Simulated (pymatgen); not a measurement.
# MgV₂O₄: X-ray and neutron lines compared

MgV₂O₄ in the orthorhombic space group Cmcm, a = 2.886 Å, b = 9.788 Å and c = 10.005 Å (computed by DFT). The two patterns below are simulations from the same structure, for Mo Kα radiation (0.7107 Å) and neutrons of 1.594 Å (without magnetic scattering). The axis Q = 4π sin θ/λ doesn’t depend on the wavelength, so lines of the same planes stand at the same place.

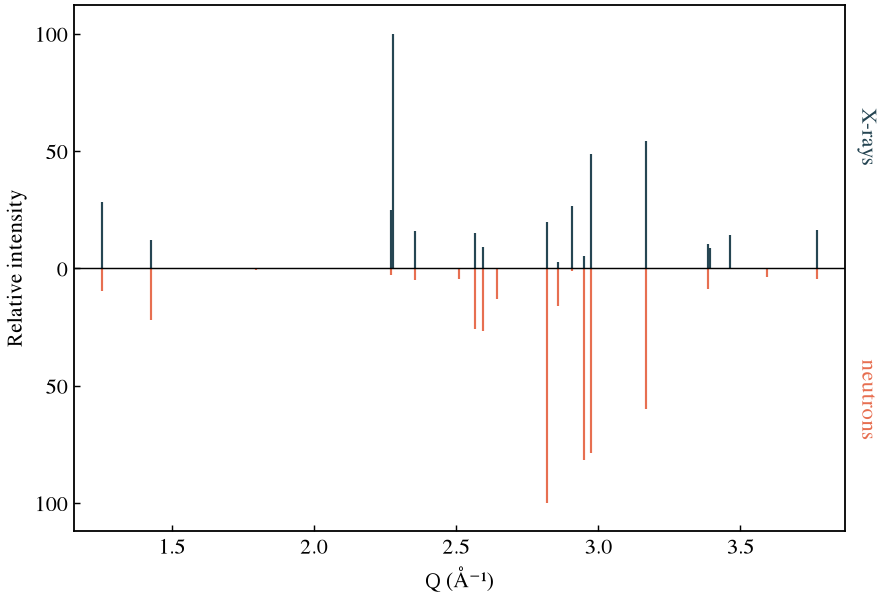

In the range that both cover, (023) (d = 2.756 Å) is the strongest line with X-rays and (024) (d = 2.227 Å) with neutrons. (024) goes from 20 % with X-rays to 100 % with neutrons. (130) goes from 27 % with X-rays to 1 % with neutrons. X-rays scatter from electrons, so V with 23 of them outweighs O with 8, and the atoms' scattering falls off towards high Q. Neutrons scatter from nuclei, without such a fall-off, and with scattering lengths that have nothing to do with the number of electrons: −0.4 fm for V, 5.4 fm for Mg and 5.8 fm for O. The negative sign of V means a phase opposite to that of the other nuclei. The X-ray pattern was computed with the atoms at rest, the neutron pattern with B factors of 0.5 to 0.6 Å². Both patterns are scaled to their strongest line in the range shown, and some weak lines are left out. The run says nothing on whether this crystal structure is the stable one.

Run times and hardware (pymatgen, MgV2O4), all on 1 thread of Arm Neoverse V2, shared host:

| run | wall time |
| --- | --- |
| X-ray powder pattern | 1.2 s |
| neutron powder pattern | 1.2 s |
